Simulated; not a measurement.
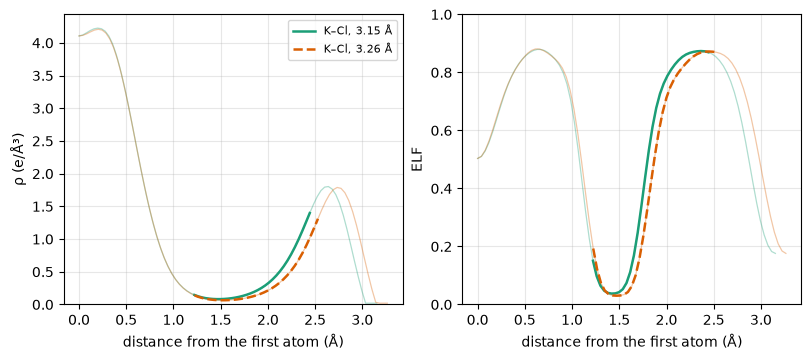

The picture shows: KCl. Valence electron density and ELF along straight lines between neighbouring atoms. Thin, pale parts lie inside the atomic spheres.

Space group I4/mmm; changed on purpose from its base cell (mode 4 frozen in at +0.000 Å, strain +e along z and -e/2 along x and y +0.0233).

Level of theory: DFT PBE, scalar-relativistic, plane waves, PAW.

Core electrons are frozen (PAW), and the valence fields are smoothed inside the atomic spheres.

Q: Compare the contacts.

A: K–Cl (3.15 Å): the density is about 0.09 e/Å³ at the midpoint; the ELF is about 0.05 at the midpoint: a largely ionic contact.
K–Cl (3.26 Å): ρ is about 0.07 e/Å³ halfway; the ELF is about 0.05 at the midpoint; a closed-shell, largely ionic contact.

Cost: the PBE single point behind this (4 atoms in its input) took 25 s of wall time on one thread of Arm Neoverse N1, with a peak memory of 0.42 GiB. The host was shared with other jobs. The program was a development build.
